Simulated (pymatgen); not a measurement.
# X-ray and neutron powder patterns of SiO₂

SiO₂ in the cubic space group I4̄3m; a = 8.917 Å (computed by DFT). The two patterns below are simulations from the same structure, for Cu Kα₁ radiation (1.5406 Å) and neutrons of 1.594 Å (without magnetic scattering). The axis Q = 4π sin θ/λ doesn’t depend on the wavelength, so lines of the same planes stand at the same place.

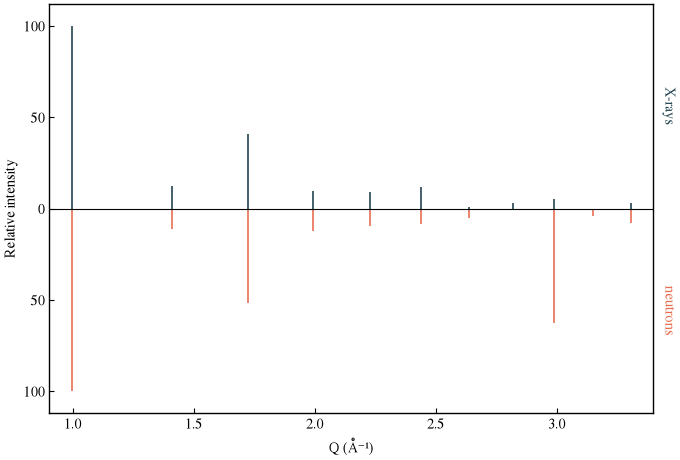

(110), at d = 6.305 Å, is the strongest line with both in the range shown. (330) goes from 5 % with X-rays to 63 % with neutrons. X-rays scatter from electrons, so Si with 14 of them outweighs O with 8, and the atoms' scattering falls off towards high Q. Neutrons scatter from nuclei, without such a fall-off, and with scattering lengths that have nothing to do with the number of electrons: 4.1 fm for Si and 5.8 fm for O. Both patterns are scaled to their strongest line in the range shown; lines under about 2 % are missing. This is not the usual form of SiO₂, which has the space group P3₁21.

Wall times of the underlying runs (pymatgen, SiO2), all on 1 thread of Arm Neoverse N1, shared host:

| run | wall time |
| --- | --- |
| X-ray powder pattern | 2.3 s |
| neutron powder pattern | 2.2 s |
